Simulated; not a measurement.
Two G0W0 runs on RbBrF4 (layers cut from the bulk crystal).

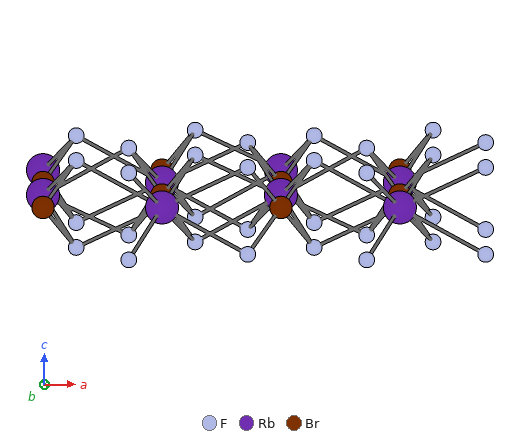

The structure (fluorine light blue, rubidium purple, bromine brown). 2×2×1 cells are drawn.

The cell holds 12 atoms: 8 F, 2 Rb and 2 Br. Cell: a = 7.157 Å, b = 7.157 Å, c = 28.500 Å, α = 90.0°, β = 90.0°, γ = 90.0°. It derives from RbBrF4. Vacuum lies along c.

```xyz
12
Lattice="7.1572 0.0000 0.0000 0.0000 7.1572 0.0000 0.0000 0.0000 28.5000" Properties=species:S:1:pos:R:3
F     6.9905    1.7486   12.9348
F     5.4086    5.3272   12.9348
F     1.8300    3.7453   12.9348
F     3.4119    0.1667   12.9348
Rb    0.8317    6.3255   14.2500
Rb    4.4103    2.7469   14.2500
Br    0.8317    2.7469   14.2500
Br    4.4103    6.3255   14.2500
F     1.8300    3.7453   15.5652
F     3.4119    0.1667   15.5652
F     5.4086    5.3272   15.5652
F     6.9905    1.7486   15.5652
```

The structure was relaxed with PBE-D3(BJ). The runs that relaxed it are not among those shown. PAW set soft_2, made with PBE.

The first (start PBE, 2×2×1 mesh, 1000 empty bands, screening to 45 eV; 4 threads of Arm Neoverse V1, shared host) gave, on its mesh: starting gap 3.55 eV, G0W0 gap 8.70 eV, mean of 1 + 4πα/V (set by the cell height) 1.15, 8.8 min.

Question: The second changes empty bands from 1000 to 414 and screening cutoff (eV) from 45.0 to 25. What does it give?

It gave: starting gap 3.55 eV, G0W0 gap 9.09 eV, mean of 1 + 4πα/V (set by the cell height) 1.15, 1.8 min. The G0W0 gap moves by +0.39 eV, +0.00 eV from the start and +0.39 eV from the correction. Σc changes by −0.33 eV at the valence top and +0.06 eV at the conduction bottom, and Σx − Vxc between them by +0.00 eV.

Limits: not at the basis limit; coarse mesh for a sheet; no spin-orbit coupling.

[Paths, hosts, dates, memory and timing lines, banners, echoed tables and standing remarks are left out of the program output.]

[Logs are printed without paths, hosts, clocks, repeated set-up lines and the standing remarks that a program may print on its own settings, such as how far it seeks lower states.]

[Runs of the session that timed out or met a known fault of the program may be left out.]

[Cells called generated may have been cut or substituted from an entry of the Crystallography Open Database or the Materials Project.]

[Hosts, paths, dates, database ids (printed as entryN), source tags and the programs' standing remarks are cut or masked in the printed files.]
